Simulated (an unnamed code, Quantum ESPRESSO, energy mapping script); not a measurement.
**VCl2O: J from the energies of magnetic orders**

Wanted: the magnetic order of VCl2O, its couplings and an estimate of its ordering temperature, by PBE+U (3.52 eV), QE, GBRV.

Calculated with Quantum ESPRESSO 7.5; PBE with U = 3.52 eV on V d, ortho-atomic projectors; plane waves, U on orthogonalised atomic orbitals unless named otherwise, collinear spin, no spin–orbit coupling.

**1. The structure**

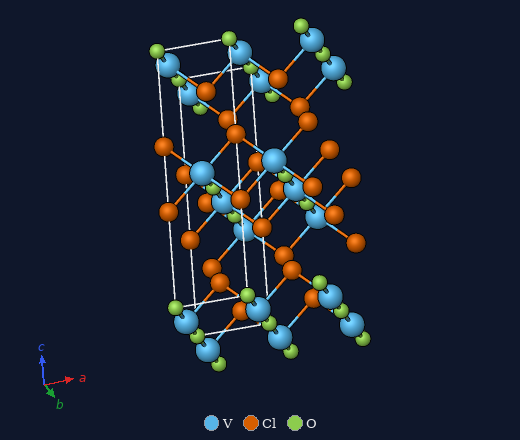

The cell as given, from a free direction (vanadium blue, chlorine orange, oxygen green). 2×2×1 cells are drawn. This picture shows the conventional cell, with its axes. Some periodic images of atoms are drawn too.

The cell comes from a database of computed structures, and need not be the one that the compound takes in experiment.

A Hubbard U penalises fractional filling of the shell. It raises the cost of virtual hops to the neighbours, so couplings that rest on such hops usually weaken. These runs use Quantum ESPRESSO.

**2. A first run with parallel moments**

One run in the crystal's own cell, under PBE with U = 2.56 eV on V d, ortho-atomic projectors, Quantum ESPRESSO with GBRV potentials, shows which elements keep a moment. Transition or f elements with 0.3 μB or more enter the spin model; moments induced on other atoms do not.

Contents of pw.in:

```
&control
  calculation = 'scf'
  prefix = 'pw'
  outdir = './tmp/'
  pseudo_dir = './pseudo/'
  verbosity = 'low'
/
&system
  ibrav = 0
  nat = 4
  ntyp = 3
  ecutwfc = 45
  ecutrho = 360
  nbnd = 26
  occupations = 'smearing'
  smearing = 'fd'
  degauss = 0.00367493
  nspin = 2
  starting_magnetization(1) = 0.1538
/
&electrons
  conv_thr = 1.0e-08
  electron_maxstep = 120
  mixing_beta = 0.3
  mixing_mode = 'plain'
/
ATOMIC_SPECIES
  V 50.9415 V.upf
  Cl 35.4500 Cl.upf
  O 15.9990 O.upf
CELL_PARAMETERS angstrom
  -1.75894400 1.82108000 6.54454900
  1.75894400 -1.82108000 6.54454900
  1.75894400 1.82108000 -6.54454900
ATOMIC_POSITIONS crystal
  V 0.50000000 0.00000000 0.50000000
  Cl 0.62718200 0.62718200 0.00000000
  Cl 0.37281800 0.37281800 0.00000000
  O 0.00000000 0.00000000 0.00000000
K_POINTS automatic
  9 9 9 0 0 0
HUBBARD {ortho-atomic}
U V-3d 2.56
```

Run with:

```bash
$ OMP_NUM_THREADS=1 mpirun -n 4 pw.x -nk 4 -in pw.in > pw.out
```

Output:

```text
Program PWSCF v.7.5 starts
[...]
unit-cell volume          =     565.8709 (a.u.)^3
     number of atoms/cell      =            4
[...]
number of electrons       =        33.00
     number of Kohn-Sham states=           26
     kinetic-energy cutoff     =      45.0000  Ry
     charge density cutoff     =     360.0000  Ry
     scf convergence threshold =      1.0E-08
[...]
Exchange-correlation= SLA  PW   PBE  PBE
[...]
Hubbard projectors: ortho-atomic
     Hubbard parameters of DFT+U (Dudarev formulation) in eV:
[...]
atomic species   magnetization
[...]
8 Sym. Ops., with inversion, found
[...]
number of k points=   125  Fermi-Dirac smearing, width (Ry)=  0.0037
[...]
Number of occupied Hubbard levels =    3.0000
     Atomic wfc used for Hubbard projectors are orthogonalized
[...]
iteration #  1     ecut=    45.00 Ry     beta= 0.30
[...]
Number of occupied Hubbard levels =    2.4339
[...]
total energy              =    -243.79897433 Ry
     estimated scf accuracy    <       1.12553842 Ry
     total magnetization       =     1.00 Bohr mag/cell
     absolute magnetization    =     1.56 Bohr mag/cell
     iteration #  2     ecut=    45.00 Ry     beta= 0.30
[...]
total energy              =    -243.92712101 Ry
     estimated scf accuracy    <       1.04022477 Ry
     total magnetization       =     1.10 Bohr mag/cell
     absolute magnetization    =     2.52 Bohr mag/cell
     iteration #  3     ecut=    45.00 Ry     beta= 0.30
[...]
total energy              =    -244.09422421 Ry
     estimated scf accuracy    <       0.15102019 Ry
     total magnetization       =     1.00 Bohr mag/cell
     absolute magnetization    =     1.64 Bohr mag/cell
[...]
total energy              =    -244.12052159 Ry
[...]
iteration # 14     ecut=    45.00 Ry     beta= 0.30
[...]
total energy              =    -244.12052168 Ry
     estimated scf accuracy    <       0.00000002 Ry
     total magnetization       =     1.00 Bohr mag/cell
     absolute magnetization    =     1.49 Bohr mag/cell
     iteration # 15     ecut=    45.00 Ry     beta= 0.30
[...]
Magnetic moment per site  (integrated on atomic sphere of radius R)
     atom   1 (R=0.107)  charge=  9.2051  magn=  0.8669
     atom   2 (R=0.142)  charge=  5.2909  magn= -0.0322
     atom   3 (R=0.142)  charge=  5.2909  magn= -0.0322
     atom   4 (R=0.107)  charge=  5.0401  magn= -0.1385
     End of self-consistent calculation
     =================== HUBBARD OCCUPATIONS ===================
     ------------------------ ATOM    1 ------------------------
     Tr[ns(  1)] (up, down, total) =   2.27145  1.03793  3.30939
     Atomic magnetic moment for atom   1 =   1.23352
     SPIN  1
     eigenvalues:
       0.288  0.295  0.322  0.375  0.992
     eigenvectors (columns):
      -0.000  0.000 -0.000  0.491 -0.871
       0.000 -0.000  1.000  0.000  0.000
[...]
occupation matrix ns (before diag.):
[...]
SPIN  2
     eigenvalues:
[...]
eigenvectors (columns):
[...]
occupation matrix ns (before diag.):
[...]
0.109  0.000  0.000  0.260 -0.000
       0.000  0.000  0.000 -0.000  0.198
     Number of occupied Hubbard levels =    3.3094
     Number of k-points >= 100: set verbosity='high' to print the bands.
     the Fermi energy is     3.1419 ev
!    total energy              =    -244.12052171 Ry
     estimated scf accuracy    <          4.1E-09 Ry
     smearing contrib. (-TS)   =      -0.00000057 Ry
     internal energy E=F+TS    =    -244.12052114 Ry
     The total energy is F=E-TS. E is the sum of the following terms:
     one-electron contribution =    -190.70009336 Ry
     hartree contribution      =     104.47678200 Ry
     xc contribution           =     -45.59547039 Ry
     ewald contribution        =    -112.45756605 Ry
     Hubbard energy            =       0.15582666 Ry
     total magnetization       =     1.00 Bohr mag/cell
     absolute magnetization    =     1.49 Bohr mag/cell
     convergence has been achieved in  15 iterations
=------------------------------------------------------------------------------=
   JOB DONE.
=------------------------------------------------------------------------------=
```

Run time: 5 min. Hardware: 4 MPI ranks of Arm Neoverse V1, shared host; peak memory 1.2 GiB; 20 min of CPU time.

Spin moment in the sphere by atom:

| atom | spin moment in the sphere (μB) |
| --- | --- |
| V1 | 0.867 |
| Cl2 | -0.032 |
| Cl3 | -0.032 |
| O4 | -0.139 |

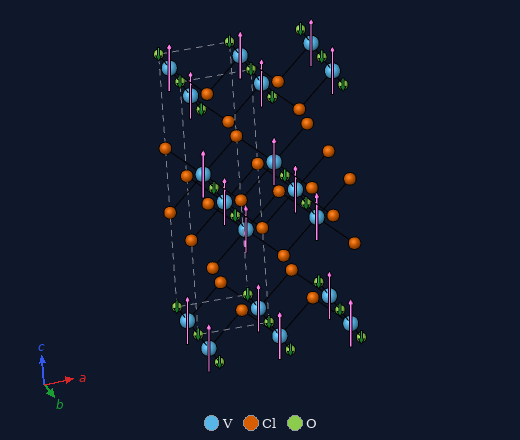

Spin moment in the sphere as arrows, the longest 0.867 μB. Up and down stand for the sign. Arrows give size and sign along the axis of quantisation, drawn up and down the page. Each arrow also spans its atom, so small moments look longer than they are. The two directions have two colours. 2×2×1 conventional cells are drawn. Some periodic images of atoms are drawn too.

The run ends ferromagnetic; V carries the moments.

**3. Run 1 (parallel; cell A, 8 atoms)**

Each cell gets its own parallel run on the same mesh, so that most of the mesh error cancels in the differences.

The potential files are GBRV's for PBE; pw.x takes the functional from them.

Contents of pw.in:

```
&control
  calculation = 'scf'
  prefix = 'pw'
  outdir = './tmp/'
  pseudo_dir = './pseudo/'
  verbosity = 'low'
/
&system
  ibrav = 0
  nat = 8
  ntyp = 3
  ecutwfc = 45
  ecutrho = 360
  nbnd = 48
  occupations = 'smearing'
  smearing = 'fd'
  degauss = 0.00367493
  nspin = 2
  starting_magnetization(1) = 0.1538
/
&electrons
  conv_thr = 2.0e-08
  electron_maxstep = 120
  mixing_beta = 0.3
  mixing_mode = 'plain'
/
ATOMIC_SPECIES
  V 50.9415 V.upf
  Cl 35.4500 Cl.upf
  O 15.9990 O.upf
CELL_PARAMETERS angstrom
  0.00000000 -3.64216000 0.00000000
  -1.75894400 1.82108000 -6.54454900
  7.03577600 0.00000000 0.00000000
ATOMIC_POSITIONS crystal
  V 0.50000000 0.00000000 0.00000000
  V 0.50000000 0.00000000 0.50000000
  Cl 0.37281800 0.74563600 0.68640900
  Cl 0.37281800 0.74563600 0.18640900
  Cl 0.62718200 0.25436400 0.81359100
  Cl 0.62718200 0.25436400 0.31359100
  O 0.00000000 0.00000000 0.00000000
  O 0.00000000 0.00000000 0.50000000
K_POINTS automatic
  7 7 4 0 0 0
HUBBARD {ortho-atomic}
U V-3d 3.52
```

Output:

```text
[banner, memory and clock lines left out]
Program PWSCF v.7.5 starts
[...]
unit-cell volume          =    1131.7418 (a.u.)^3
     number of atoms/cell      =            8
[...]
number of electrons       =        66.00
     number of Kohn-Sham states=           48
     kinetic-energy cutoff     =      45.0000  Ry
     charge density cutoff     =     360.0000  Ry
     scf convergence threshold =      2.0E-08
[...]
Exchange-correlation= SLA  PW   PBE  PBE
[...]
Hubbard projectors: ortho-atomic
     Hubbard parameters of DFT+U (Dudarev formulation) in eV:
[...]
atomic species   magnetization
[...]
4 Sym. Ops., with inversion, found
[...]
number of k points=    60  Fermi-Dirac smearing, width (Ry)=  0.0037
[...]
Number of occupied Hubbard levels =    6.0000
     Atomic wfc used for Hubbard projectors are orthogonalized
[...]
iteration #  1     ecut=    45.00 Ry     beta= 0.30
[...]
Number of occupied Hubbard levels =    4.8266
[...]
total energy              =    -487.45277585 Ry
     estimated scf accuracy    <       2.29683884 Ry
     total magnetization       =     2.00 Bohr mag/cell
     absolute magnetization    =     3.35 Bohr mag/cell
     iteration #  2     ecut=    45.00 Ry     beta= 0.30
[...]
total energy              =    -487.76310979 Ry
     estimated scf accuracy    <       1.84868119 Ry
     total magnetization       =     2.22 Bohr mag/cell
     absolute magnetization    =     5.39 Bohr mag/cell
     iteration #  3     ecut=    45.00 Ry     beta= 0.30
[...]
total energy              =    -488.06010613 Ry
     estimated scf accuracy    <       0.29510374 Ry
     total magnetization       =     2.00 Bohr mag/cell
     absolute magnetization    =     3.54 Bohr mag/cell
     iteration #  4     ecut=    45.00 Ry     beta= 0.30
[...]
total energy              =    -488.10634237 Ry
     estimated scf accuracy    <       0.10070447 Ry
     total magnetization       =     2.00 Bohr mag/cell
     absolute magnetization    =     3.79 Bohr mag/cell
     iteration #  5     ecut=    45.00 Ry     beta= 0.30
[...]
total energy              =    -488.11761584 Ry
     estimated scf accuracy    <       0.03017415 Ry
     total magnetization       =     2.00 Bohr mag/cell
     absolute magnetization    =     3.86 Bohr mag/cell
     iteration #  6     ecut=    45.00 Ry     beta= 0.30
[...]
total energy              =    -488.12368136 Ry
     estimated scf accuracy    <       0.00333472 Ry
     total magnetization       =     2.00 Bohr mag/cell
     absolute magnetization    =     3.61 Bohr mag/cell
     iteration #  7     ecut=    45.00 Ry     beta= 0.30
[...]
total energy              =    -488.12410124 Ry
     estimated scf accuracy    <       0.00211342 Ry
     total magnetization       =     2.00 Bohr mag/cell
     absolute magnetization    =     3.47 Bohr mag/cell
     iteration #  8     ecut=    45.00 Ry     beta= 0.30
[...]
total energy              =    -488.12428495 Ry
     estimated scf accuracy    <       0.00092826 Ry
     total magnetization       =     2.00 Bohr mag/cell
     absolute magnetization    =     3.46 Bohr mag/cell
     iteration #  9     ecut=    45.00 Ry     beta= 0.30
[...]
total energy              =    -488.12456570 Ry
     estimated scf accuracy    <       0.00019342 Ry
     total magnetization       =     2.00 Bohr mag/cell
     absolute magnetization    =     3.41 Bohr mag/cell
     iteration # 10     ecut=    45.00 Ry     beta= 0.30
[...]
total energy              =    -488.12485434 Ry
     estimated scf accuracy    <       0.00009180 Ry
     total magnetization       =     2.00 Bohr mag/cell
     absolute magnetization    =     3.27 Bohr mag/cell
     iteration # 11     ecut=    45.00 Ry     beta= 0.30
[...]
total energy              =    -488.12489523 Ry
     estimated scf accuracy    <       0.00007769 Ry
     total magnetization       =     2.00 Bohr mag/cell
     absolute magnetization    =     3.21 Bohr mag/cell
     iteration # 12     ecut=    45.00 Ry     beta= 0.30
[...]
total energy              =    -488.12493033 Ry
     estimated scf accuracy    <       0.00000871 Ry
     total magnetization       =     2.00 Bohr mag/cell
     absolute magnetization    =     3.16 Bohr mag/cell
     iteration # 13     ecut=    45.00 Ry     beta= 0.30
[...]
total energy              =    -488.12494706 Ry
     estimated scf accuracy    <       0.00000458 Ry
     total magnetization       =     2.00 Bohr mag/cell
     absolute magnetization    =     3.12 Bohr mag/cell
     iteration # 14     ecut=    45.00 Ry     beta= 0.30
[...]
total energy              =    -488.12494835 Ry
     estimated scf accuracy    <       0.00000064 Ry
     total magnetization       =     2.00 Bohr mag/cell
     absolute magnetization    =     3.12 Bohr mag/cell
     iteration # 15     ecut=    45.00 Ry     beta= 0.30
[...]
total energy              =    -488.12494855 Ry
     estimated scf accuracy    <       0.00000007 Ry
     total magnetization       =     2.00 Bohr mag/cell
     absolute magnetization    =     3.12 Bohr mag/cell
     iteration # 16     ecut=    45.00 Ry     beta= 0.30
[...]
total energy              =    -488.12494861 Ry
     estimated scf accuracy    <       0.00000003 Ry
     total magnetization       =     2.00 Bohr mag/cell
     absolute magnetization    =     3.12 Bohr mag/cell
     iteration # 17     ecut=    45.00 Ry     beta= 0.30
[...]
Magnetic moment per site  (integrated on atomic sphere of radius R)
     atom   1 (R=0.206)  charge=  9.1949  magn=  0.8948
     atom   2 (R=0.206)  charge=  9.1942  magn=  0.8947
     atom   3 (R=0.274)  charge=  5.2945  magn= -0.0401
     atom   4 (R=0.274)  charge=  5.2944  magn= -0.0401
     atom   5 (R=0.274)  charge=  5.2944  magn= -0.0401
     atom   6 (R=0.274)  charge=  5.2945  magn= -0.0401
     atom   7 (R=0.206)  charge=  5.0454  magn= -0.1558
     atom   8 (R=0.206)  charge=  5.0460  magn= -0.1558
     End of self-consistent calculation
     =================== HUBBARD OCCUPATIONS ===================
     ------------------------ ATOM    1 ------------------------
     Tr[ns(  1)] (up, down, total) =   2.27562  1.00025  3.27586
     Atomic magnetic moment for atom   1 =   1.27537
     SPIN  1
     eigenvalues:
       0.287  0.295  0.322  0.378  0.993
     eigenvectors (columns):
      -0.000  0.000  0.000  0.491 -0.871
       0.000 -0.000  1.000  0.000  0.000
       1.000  0.000 -0.000  0.000  0.000
      -0.000  0.000 -0.000  0.871  0.491
      -0.000  1.000  0.000 -0.000 -0.000
     occupation matrix ns (before diag.):
       0.845 -0.000 -0.000 -0.263  0.000
      -0.000  0.322 -0.000  0.000  0.000
      -0.000 -0.000  0.287  0.000  0.000
      -0.263  0.000  0.000  0.526 -0.000
[...]
SPIN  2
     eigenvalues:
[...]
eigenvectors (columns):
[...]
occupation matrix ns (before diag.):
[...]
------------------------ ATOM    2 ------------------------
     Tr[ns(  2)] (up, down, total) =   2.27561  1.00024  3.27585
     Atomic magnetic moment for atom   2 =   1.27536
     SPIN  1
     eigenvalues:
[...]
eigenvectors (columns):
[...]
occupation matrix ns (before diag.):
[...]
SPIN  2
     eigenvalues:
[...]
eigenvectors (columns):
[...]
occupation matrix ns (before diag.):
       0.112 -0.000 -0.000  0.111  0.000
      -0.000  0.262 -0.000 -0.000  0.000
      -0.000 -0.000  0.182  0.000 -0.000
       0.111 -0.000  0.000  0.258 -0.000
       0.000  0.000 -0.000 -0.000  0.186
     Number of occupied Hubbard levels =    6.5517
     Number of k-points >= 100: set verbosity='high' to print the bands.
     the Fermi energy is     3.1331 ev
!    total energy              =    -488.12494864 Ry
     estimated scf accuracy    <          7.7E-09 Ry
     smearing contrib. (-TS)   =      -0.00000073 Ry
     internal energy E=F+TS    =    -488.12494791 Ry
     The total energy is F=E-TS. E is the sum of the following terms:
     one-electron contribution =    -381.18038362 Ry
     hartree contribution      =     208.73811911 Ry
     xc contribution           =     -91.18995225 Ry
     ewald contribution        =    -224.91513209 Ry
     Hubbard energy            =       0.42240095 Ry
     total magnetization       =     2.00 Bohr mag/cell
     absolute magnetization    =     3.12 Bohr mag/cell
     convergence has been achieved in  17 iterations
```

Run time: 4.5 min. Hardware: 4 MPI ranks; peak memory 1.5 GiB.

Spin moment in the sphere by atom:

| atom | spin moment in the sphere (μB) |
| --- | --- |
| V1 | 0.895 |
| V2 | 0.895 |
| Cl3 | -0.040 |
| Cl4 | -0.040 |
| Cl5 | -0.040 |
| Cl6 | -0.040 |
| O7 | -0.156 |
| O8 | -0.156 |

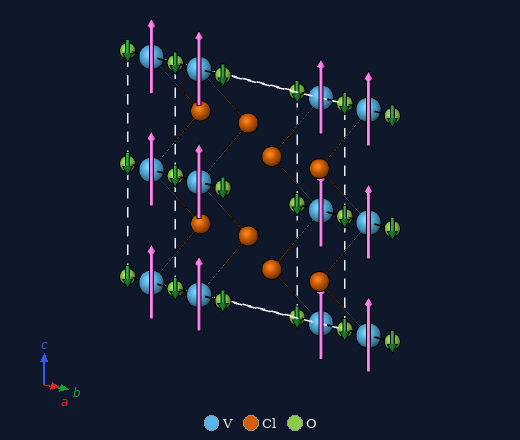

Spin moment in the sphere as arrows, the longest 0.895 μB. Up and down stand for the sign. Arrows give size and sign along the axis of quantisation, drawn up and down the page. Each arrow also spans its atom, so small moments look longer than they are. The two directions have two colours. 2×1×1 cells are drawn. Some periodic images of atoms are drawn too.

The run ends ferromagnetic.

[end of part 1 of 3]

[Logs and program files are shortened in this print: banners, set-up blocks, solver, clock and traceback lines can be left out without a mark of their own.]

[Logs are printed without paths, hosts, clocks, repeated set-up lines and the standing remarks that a program may print on its own settings, such as how far it seeks lower states.]

[Hosts, paths, dates, database ids (printed as entryN), source tags and the programs' standing remarks are cut or masked in the printed files.]

[Where a cell is said to come from a database of computed structures, the database is the Materials Project.]
